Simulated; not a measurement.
**Single-point calculation, with input and output: Fe$_{3}$Co**

Fe$_{3}$Co (4 atoms in the cell), computed with DFT r2SCAN, scalar-relativistic, plane waves, PAW, spin-polarised.

The structure derives from a Materials Project entry. It belongs to a series of runs on one base structure; here: the database's cell and atoms. Figures and captions count atoms from 1; the log counts them from 0 in places.

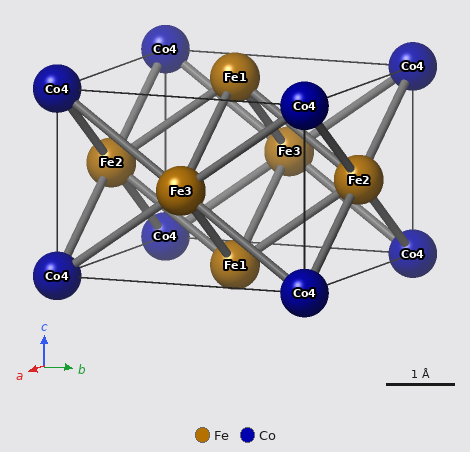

Fig. 1: The structure (ball-and-stick view of the cell of the calculation, seen slightly off an axis; atoms are numbered from 1 in the order of the input). An atom can appear more than once, as a periodic image. Near neighbours in the periodic cell (some may lie outside the picture): Fe has 8 Fe at 2.46 Å; Fe has 4 Co at 2.46 Å and 4 Fe at 2.46 Å; Co has 8 Fe at 2.46 Å.

Summary:

```tsv
quantity	value
outcome	converged
space group (tolerance 0.01 Å)	P4/mmm (123)
electrons treated	65
free energy	−18589.7397 eV
Fermi energy	18.237 eV
gap on the k-point mesh	none (metallic)
net moment of the cell	9.78 μB
integrated absolute moment	11.04 μB
pressure	0.37 GPa
largest force (length of the vector)	under 0.001 eV/Å
hardware	1 thread of Intel Xeon @ 2.50GHz (Skylake/Cascade Lake), 189 GiB of memory available, shared host
wall time	6.4 min
peak memory	1 GiB
```

Remarks:

The electronic state found may not be the lowest one. Warnings of the run: the state was not tested for a lower one.

Input:
```yaml
crystal:
  lattice:
    - [4.023579445, 0.0, 0.0]
    - [0.0, 4.023579445, 0.0]
    - [0.0, 0.0, 2.82770517]
  atoms:
    - { symbol: Fe, position: [0.5, 0.5, 0.0], spin: 2.96 }
    - { symbol: Fe, position: [0.5, 0.0, 0.5], spin: 3.16 }
    - { symbol: Fe, position: [0.0, 0.5, 0.5], spin: 3.16 }
    - { symbol: Co, position: [0.0, 0.0, 0.0], spin: 2.11 }
basis:
  ecutwfc: 500
kpoints:
  mp_grid: { grid: [10, 10, 14] }
hamiltonian:
  xc: r2scan
scf:
  occupations: { method: gaussian, width: 0.1 }
output:
  forces: true
  stress: true
  eigenvalues: true
  populations: true
magnetization:
  spin_polarized: true
```

Launch command:
```bash
dft run input.yaml --threads 1 --pin off --max-ram 2560MiB --backend cpu --events-out ev --progress --plain --runs-dir out
```

What the program printed:
```
Engine: dft, x86_64-unknown-linux-gnu
Pseudopotentials: kind: paw
Pseudopotential: Fe, paw, valence charge 16, recommended cutoff 500 eV (meta_gga), Fe.paw
Pseudopotential: Co, paw, valence charge 17, recommended cutoff 500 eV (meta_gga), Co.paw
Functional definition: r2SCAN
  parameter k0 = 0.174
  parameter k1 = 0.065
  parameter a1 = 4.9479
  exchange = r2scan_x(k0 = k0, k1 = k1, a1 = a1)
  correlation = r2scan_c
Crystal: 4 atoms, lattice volume = 45.778 Å³
Basis set: ecut = 500 eV, 1163 PW (Γ), exchange–correlation on 120×120×96 points (64 copies of the dense FFT grid, shifted against one another)
Bands: 46, of which v1, the nominal top of the filled ones, is band 33 counted from 1 (32 counted from 0)
Symmetry: 16 space group operations
Space group: P4/mmm (ITA 123), of the structure as read, at distance tolerance 3.6e-5 Å
Magnetic group: BNS 123.339 (UNI 999), of the structure as read, at distance tolerance 3.6e-5 Å
k-points: 168 of 1400
Non-local potential: Fe, projectors of the file, l = 0: 3, l = 1: 2, l = 2: 3, l = 3: 1
Non-local potential: Co, projectors of the file, l = 0: 3, l = 1: 2, l = 2: 3, l = 3: 1
PAW form: soft (Blöchl's): semilocal exchange-correlation on the pseudo side does not see the compensation charge
PAW frozen core: Fe, regenerated for the run's functional (the file was generated under x = pbe(κ = 0.804, μ = 0.2195149727645171), c = pbe(β = 0.06672455060314922))
PAW frozen core: Co, regenerated for the run's functional (the file was generated under x = pbe(κ = 0.804, μ = 0.2195149727645171), c = pbe(β = 0.06672455060314922))
PAW one-centre angular grid: Fe, 590 points (default); XC on 160 Gauss nodes
PAW one-centre angular grid: Co, 590 points (default); XC on 160 Gauss nodes
Initial density: superposition of atomic densities (chi_scale 0.1, normalization cell)
Starting moments: Σ|m| = 11.39 μB on 4 of 4 sites
Initial wavefunctions: pseudopotential atomic-orbital guess
Functional: x = r2scan, c = r2scan; τ floored in thin density (d = 2e-4 eV/Å³)
SCF iter   1: F=—  HF=-18588.043578 eV  |F-HF|=—  |Δ(HF+E_count)|=         —  Δρ=8.54e-2 (↑2.99e-2 ↓8.54e-2)  dr2=3.57e0  dr2_τ=2.60e-2  dr2_m=4.69e-1  M=10.402 μB ∫|m|=10.772 μB  β_m=1.00  ethr=3.10e-3  ⟨swp⟩=5.6  Hψ=51838  notcnv=0  defer=43
Mixer restart at iter 1: flushing history
preconditioner: auto → Kerker (q_TF=auto, 2.892 Å⁻¹)  [metal: Δε(μ)=0.008 eV  Ē_g=9.403 eV  σ=0.100 eV  W_gap=0.04  n_scr=18 (ndim 8)  ℏωp=31.5 eV  f_vac=0.000  D(μ)=2.63/eV (n_scr^D=30)]
spin=Collinear: Kerker preconditioning applied to the charge; magnetization (m = ρ↑ − ρ↓) channel mixes plain (no charge-response kernel on spin).
SCF iter   2: F=—  HF=-18587.754635 eV  |F-HF|=—  |Δ(HF+E_count)|=   2.89e-1  Δρ=3.03e-2 (↑1.02e-2 ↓3.03e-2)  dr2=4.62e-1  dr2_τ=1.97e-2  dr2_m=6.56e-2  M=10.157 μB ∫|m|=11.031 μB  β_m=1.00  ethr=3.10e-3  ⟨swp⟩=2.5  Hψ=27222  notcnv=0  defer=1263  κ⁻¹=1.0e0(r=1)
SCF iter   3: F=—  HF=-18588.571341 eV  |F-HF|=—  |Δ(HF+E_count)|=   8.17e-1  Δρ=1.03e-2 (↑8.74e-3 ↓1.03e-2)  dr2=5.51e-2  dr2_τ=1.91e-3  dr2_m=1.20e-3  M=10.008 μB ∫|m|=11.149 μB  β_m=1.00  ethr=7.10e-4  ⟨swp⟩=2.1  Hψ=23420  notcnv=0  defer=1266  κ⁻¹=3.7e-2(r=2)
SCF iter   4: F=—  HF=-18589.122519 eV  |F-HF|=—  |Δ(HF+E_count)|=         —  Δρ=9.17e-3 (↑6.67e-3 ↓9.17e-3)  dr2=3.79e-2  dr2_τ=9.13e-4  dr2_m=1.56e-3  M=9.947 μB ∫|m|=11.112 μB  β_m=1.00  ethr=8.48e-5  ⟨swp⟩=2.7  Hψ=28302  notcnv=0  defer=1265
Mixer restart at iter 4: flushing history
SCF iter   5: F=—  HF=-18589.382013 eV  |F-HF|=—  |Δ(HF+E_count)|=   2.59e-1  Δρ=7.82e-3 (↑5.90e-3 ↓7.82e-3)  dr2=3.33e-2  dr2_τ=7.80e-4  dr2_m=7.91e-4  M=9.907 μB ∫|m|=11.096 μB  β_m=1.00  ethr=5.83e-5  ⟨swp⟩=2.0  Hψ=25821  notcnv=0  defer=1255  κ⁻¹=1.0e0(r=1)
SCF iter   6: F=—  HF=-18589.581249 eV  |F-HF|=—  |Δ(HF+E_count)|=   1.99e-1  Δρ=6.35e-3 (↑4.96e-3 ↓6.35e-3)  dr2=2.83e-2  dr2_τ=5.32e-4  dr2_m=3.60e-4  M=9.862 μB ∫|m|=11.079 μB  β_m=1.00  ethr=5.12e-5  ⟨swp⟩=2.1  Hψ=24528  notcnv=0  defer=1255  κ⁻¹=3.6e-2(r=2)
SCF iter   7: F=—  HF=-18589.736835 eV  |F-HF|=—  |Δ(HF+E_count)|=   1.56e-1  Δρ=1.62e-3 (↑1.62e-3 ↓1.44e-3)  dr2=1.36e-3  dr2_τ=6.34e-5  dr2_m=5.37e-5  M=9.788 μB ∫|m|=11.042 μB  β_m=1.00  ethr=4.36e-5  ⟨swp⟩=2.2  Hψ=29985  notcnv=0  defer=1262  κ⁻¹=9.2e-4(r=3)
SCF iter   8: F=—  HF=-18589.734657 eV  |F-HF|=—  |Δ(HF+E_count)|=   2.18e-3  Δρ=1.14e-3 (↑1.06e-3 ↓1.14e-3)  dr2=7.85e-4  dr2_τ=2.40e-5  dr2_m=1.60e-5  M=9.795 μB ∫|m|=11.041 μB  β_m=1.00  ethr=2.09e-6  ⟨swp⟩=2.0  Hψ=28635  notcnv=0  defer=1253  κ⁻¹=7.4e-4(r=4)
SCF iter   9: F=—  HF=-18589.737715 eV  |F-HF|=—  |Δ(HF+E_count)|=   3.06e-3  Δρ=6.22e-4 (↑5.44e-4 ↓6.22e-4)  dr2=3.16e-4  dr2_τ=3.76e-6  dr2_m=4.12e-6  M=9.791 μB ∫|m|=11.036 μB  β_m=1.00  ethr=1.21e-6  ⟨swp⟩=2.0  Hψ=26328  notcnv=0  defer=1253  κ⁻¹=5.6e-4(r=5)
SCF iter  10: F=—  HF=-18589.739645 eV  |F-HF|=—  |Δ(HF+E_count)|=   1.93e-3  Δρ=2.73e-4 (↑2.40e-4 ↓2.73e-4)  dr2=1.57e-4  dr2_τ=4.39e-7  dr2_m=1.21e-6  M=9.784 μB ∫|m|=11.033 μB  β_m=1.00  ethr=4.86e-7  ⟨swp⟩=2.0  Hψ=26393  notcnv=0  defer=1253  κ⁻¹=2.3e-4(r=6)
SCF iter  11: F=—  HF=-18589.739639 eV  |F-HF|=—  |Δ(HF+E_count)|=   6.71e-6  Δρ=3.95e-4 (↑1.67e-4 ↓3.95e-4)  dr2=4.90e-5  dr2_τ=1.14e-6  dr2_m=9.12e-6  M=9.783 μB ∫|m|=11.033 μB  β_m=1.00  ethr=2.41e-7  ⟨swp⟩=2.2  Hψ=21973  notcnv=0  defer=1253  κ⁻¹=1.8e-4(r=7)
SCF iter  12: F=—  HF=-18589.739696 eV  |F-HF|=—  |Δ(HF+E_count)|=   5.75e-5  Δρ=1.73e-4 (↑1.10e-4 ↓1.73e-4)  dr2=1.44e-5  dr2_τ=4.67e-7  dr2_m=9.11e-7  M=9.782 μB ∫|m|=11.032 μB  β_m=1.00  ethr=7.54e-8  ⟨swp⟩=2.0  Hψ=26466  notcnv=0  defer=1253  κ⁻¹=1.1e-4(r=8)
SCF iter  13: F=—  HF=-18589.739717 eV  |F-HF|=—  |Δ(HF+E_count)|=   2.04e-5  Δρ=1.41e-4 (↑7.21e-5 ↓1.41e-4)  dr2=1.11e-5  dr2_τ=1.40e-7  dr2_m=7.14e-7  M=9.782 μB ∫|m|=11.032 μB  β_m=1.00  ethr=2.22e-8  ⟨swp⟩=2.2  Hψ=24913  notcnv=0  defer=1253  κ⁻¹=2.1e-5(r=8)
SCF iter  14: F=—  HF=-18589.739722 eV  |F-HF|=—  |Δ(HF+E_count)|=   5.63e-6  Δρ=5.42e-5 (↑2.68e-5 ↓5.42e-5)  dr2=2.17e-6  dr2_τ=1.65e-8  dr2_m=1.26e-7  M=9.782 μB ∫|m|=11.032 μB  β_m=1.00  ethr=1.70e-8  ⟨swp⟩=2.1  Hψ=26179  notcnv=0  defer=1253  κ⁻¹=4.7e-6(r=8)
SCF iter  15: F=—  HF=-18589.739722 eV  |F-HF|=—  |Δ(HF+E_count)|=   4.55e-8  Δρ=2.32e-5 (↑1.80e-5 ↓2.32e-5)  dr2=3.44e-7  dr2_τ=5.76e-9  dr2_m=9.68e-9  M=9.782 μB ∫|m|=11.032 μB  β_m=1.00  ethr=3.34e-9  ⟨swp⟩=2.0  Hψ=20540  notcnv=0  defer=1253  κ⁻¹=6.9e-5(r=8)
SCF iter  16: F=—  HF=-18589.739723 eV  |F-HF|=—  |Δ(HF+E_count)|=   3.29e-7  Δρ=1.02e-5 (↑1.01e-5 ↓1.02e-5)  dr2=6.58e-8  dr2_τ=2.27e-9  dr2_m=3.99e-10  M=9.782 μB ∫|m|=11.032 μB  β_m=1.00  ethr=5.30e-10  ⟨swp⟩=2.0  Hψ=25907  notcnv=0  defer=1253  κ⁻¹=9.2e-5(r=8)
SCF iter  17: F=—  HF=-18589.739723 eV  |F-HF|=—  |Δ(HF+E_count)|=   2.30e-7  Δρ=6.56e-6 (↑6.56e-6 ↓6.03e-6)  dr2=1.93e-8  dr2_τ=5.96e-10  dr2_m=8.61e-10  M=9.782 μB ∫|m|=11.032 μB  β_m=1.00  ethr=1.01e-10  ⟨swp⟩=2.0  Hψ=25909  notcnv=0  defer=1253  κ⁻¹=3.1e-5(r=8)
SCF iter  18: F=-18589.739723 eV  HF=-18589.739723 eV  |F-HF|=1.32e-8  |Δ(HF+E_count)|=   1.22e-7  Δρ=5.05e-6 (↑1.95e-6 ↓5.05e-6)  dr2=1.69e-8  dr2_τ=1.06e-10  dr2_m=1.78e-9  M=9.783 μB ∫|m|=11.032 μB  ethr=2.97e-11  ⟨swp⟩=8.1  Hψ=74801  notcnv=0
SCF 1 converged in 18 iterations: F = -18589.739723 eV  dr2 = 1.69e-8
  greatest PAW one-centre occupation: 1.005 electrons in one spin orbital (limit 2), on the Fe atom at site 2 (counted from 0), in its partial waves of l = 1
```

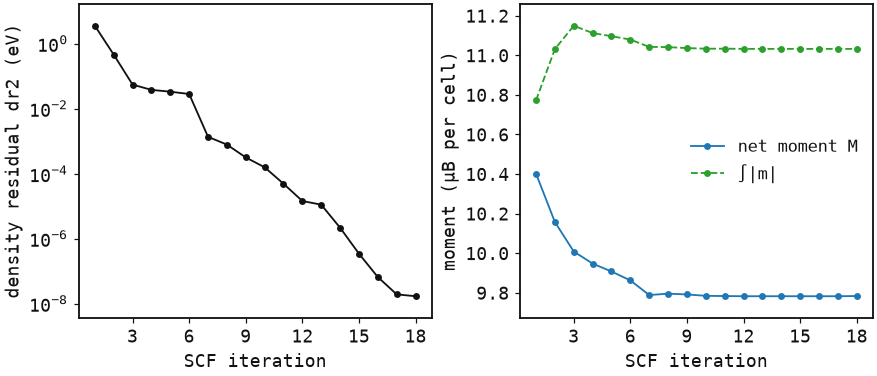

Fig. 2: Convergence of the self-consistent field: density residual dr2 and magnetic moment against the SCF iteration. The residual falls at every step. The net moment goes from 10.4 to 9.8 μB per cell.

```
this state was not tested for a lower state beside it, because the mixer in use, unlike msr1, does not test its closes by its own steps (another_mixer; see scf.mixing.algorithm and scf.lower_state_search)
SCF converged after 18 iterations
Magnetization: 9.7825 μB (37.3913 up, 27.6087 down)
Absolute magnetization: 11.0359 μB (∫|ρ↑−ρ↓|, with the PAW one-centre terms)
Spin contamination: 0.4321 ħ² per cell (⟨S²⟩ above its minimum at these occupations)
Per-site moments (μB) at R_I (Å): [(2.6911960812311597, 1.014303615357774), (2.872756632924, 1.014303615357774), (2.872756632923998, 1.014303615357774), (1.920877160629658, 1.014303615357774)]
Free energy (F): -18589.739723 eV
Harris-Foulkes:  -18589.739723 eV  (|F-HF|=1.32e-8)
Internal energy: -18589.733232 eV  (E = F + TS)
E sigma→0 (E₀):  -18589.736477 eV
Entropy (-TS):   -0.006491 eV (-1.623 meV/atom)
Fermi energy:    18.237030 eV
--- Per-component energies (eV) ---
  E_band       = -995.299029
  E_kinetic    = 1500.330890
  E_local      = -9144.752654  (includes V_loc(G=0)·N_el)
  E_nonlocal   = 1125.246965
  E_hartree    = 3839.406851
  E_xc         = -496.757628
  E_vxc        = -733.436450  (∫ρ·V_xc dr)
  E_paw        = -5661.495615  (= ΣΔE_a)
  E_vpaw       = -1472.510413  (= ΣTr[D̂ρ^β])
  E_aug_tail   = 0.000825  (compensation charges beyond the density's cutoff)
  E_vtau       = 51.007118  (kinetic-family band-sum trace: ∫τ·v_τ [+ j·A + Jᵃ·Aᵃ] dr)
  E_ewald      = -9750.549235
  E_core_change = -1.163631  (= ΣΔE_core)
  E_smearing   = -0.006491  (= −TS)
  E_closure    = 0.000000  (closes the sum)
  Σ components = -18589.739723   (vs F -18589.739723, Δ=0.00e0)
--- Forces (eV/Å), atoms counted from 1 ---
  atom   1  Fe     0.00000000    -0.00000000     0.00000000
  atom   2  Fe     0.00000000     0.00000000     0.00000000
  atom   3  Fe     0.00000000    -0.00000000     0.00000000
  atom   4  Co    -0.00000000    -0.00000000     0.00000000
  max |Σ_I F_I| component: 6.63e-29 eV/Å
--- Stress (GPa, compression-positive) ---
        0.205575       0.000000       0.000000
        0.000000       0.205575       0.000000
        0.000000       0.000000       0.706513
  P = ⅓ Tr σ = 0.3726 GPa (3.726 kbar)
--- Band table (eV; the first three rows and the last of 336) ---
  k-point 0 ↑: bands = ["-82.0153", "-74.1869", "-74.1732", "-73.6767", "-43.8169", "-43.8169", "-43.7970", "-38.9713", "-38.9713", "-38.8487", "-38.8242", "-38.8242", "-38.8210", "-38.3196", "-38.3159", "-38.3159", "9.2997", "12.5056", "12.5972", "12.6517", "12.6593", "14.0169", "14.0169", "14.9760", "15.0280", "15.0280", "15.8773", "15.9328", "16.2015", "16.2403", "16.3590", "16.4659", "17.2178", "17.2178", "17.3471", "17.7126", "17.7126", "18.5029", "18.5029", "24.9272", "25.0507", "28.0219", "28.0219", "28.2556", "33.6841", "33.8206"]
  k-point 1 ↑: bands = ["-82.0151", "-74.1864", "-74.1730", "-73.6766", "-43.8165", "-43.8165", "-43.7990", "-38.9709", "-38.9709", "-38.8510", "-38.8240", "-38.8214", "-38.8214", "-38.3238", "-38.3186", "-38.3186", "9.4092", "12.5666", "12.6398", "12.7064", "12.7328", "14.0082", "14.0082", "15.0040", "15.0269", "15.0269", "15.8903", "15.9057", "16.2093", "16.2421", "16.3748", "16.4514", "16.9714", "16.9714", "17.3168", "17.3621", "17.3621", "19.1170", "19.1170", "24.9484", "25.0711", "27.4265", "28.2201", "28.2201", "33.7182", "34.4148"]
  k-point 2 ↑: bands = ["-82.0147", "-74.1852", "-74.1723", "-73.6765", "-43.8156", "-43.8156", "-43.8043", "-38.9699", "-38.9699", "-38.8575", "-38.8327", "-38.8133", "-38.8133", "-38.3355", "-38.3264", "-38.3264", "9.7325", "12.7324", "12.7668", "12.8704", "12.9436", "13.9859", "13.9859", "15.0271", "15.0271", "15.0868", "15.8164", "15.9271", "16.2307", "16.2470", "16.3485", "16.3485", "16.4175", "16.4208", "17.0614", "17.0614", "17.2278", "20.1138", "20.1138", "25.0187", "25.1386", "25.6876", "28.7922", "28.7922", "33.8229", "34.7017"]
  k-point 167 ↓: bands = ["-78.8064", "-69.7429", "-69.7429", "-69.5154", "-40.7047", "-40.6638", "-40.6638", "-34.6720", "-34.6038", "-34.6038", "-34.5181", "-34.4399", "-34.4240", "-34.1768", "-34.1768", "-34.1343", "14.2341", "14.2376", "14.2376", "14.3846", "16.2402", "16.5815", "16.5815", "16.8673", "17.8292", "17.9837", "17.9837", "18.1427", "19.7985", "19.9443", "20.1911", "20.1911", "20.7861", "20.8759", "21.0240", "21.0240", "21.1524", "21.2854", "21.2854", "21.5644", "26.8921", "27.2021", "27.2021", "27.4530", "36.6303", "36.7186"]
--- Löwdin populations: 4 sites ---
  site symbol       q [e]    m [muB]
     0     Fe     15.7917     2.7136
     1     Fe     15.7173     2.8825
     2     Fe     15.7173     2.8825
     3     Co     16.7305     1.8725
  spilling = 0.016049 (of n_electrons = 65.000000)
```

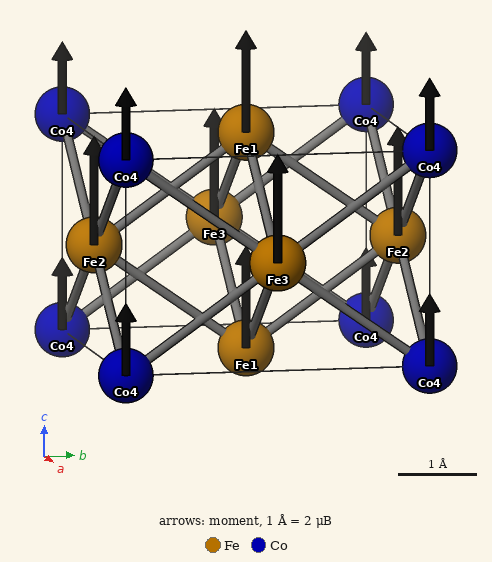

Fig. 3: Magnetic moments of the sites as black arrows (ball-and-stick view of the cell of the calculation, seen slightly off an axis; atoms are numbered from 1 in the order of the input); small moments hardly show. The run is collinear, so the axis drawn is arbitrary. Site moments: Fe2, Fe3 (2.87 μB); Fe1 (2.69 μB); Co4 (1.92 μB). They are counted near the atoms and needn't add up to the moment of the cell.
